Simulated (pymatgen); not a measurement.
# The Debye–Waller factor in a powder pattern: Ti₄P₃

Ti₄P₃ (space group I4̄3d, No. 220), with a = 7.430 Å. The lines were computed for Cu Kα radiation (1.5418 Å) by kinematic theory, once with the atoms at rest and then with B factors that average 1.35 Å², 2.69 Å² and 5.38 Å². Each pattern is scaled to its strongest line; the right panel compares each line with its height for atoms at rest, relative to the line at the lowest angle.

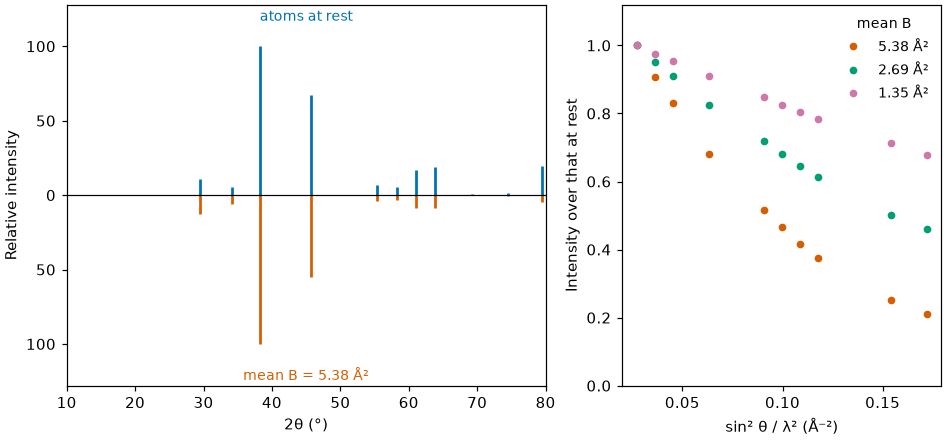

Thermal motion leaves every line where it is and weakens it by exp(−2B sin² θ/λ²), the more the higher the angle. (532) at 79.53°, the line at the highest angle that all runs share, keeps 21 % of its intensity when B averages 5.38 Å², measured against (211) at 29.45°. The formula with that mean B gives 21 %.

Measured cost of the runs behind these results (pymatgen, X-ray powder pattern, Ti4P3): 4 runs, 1.1 to 1.2 s each, on 1 thread of Arm Neoverse V2, shared host.
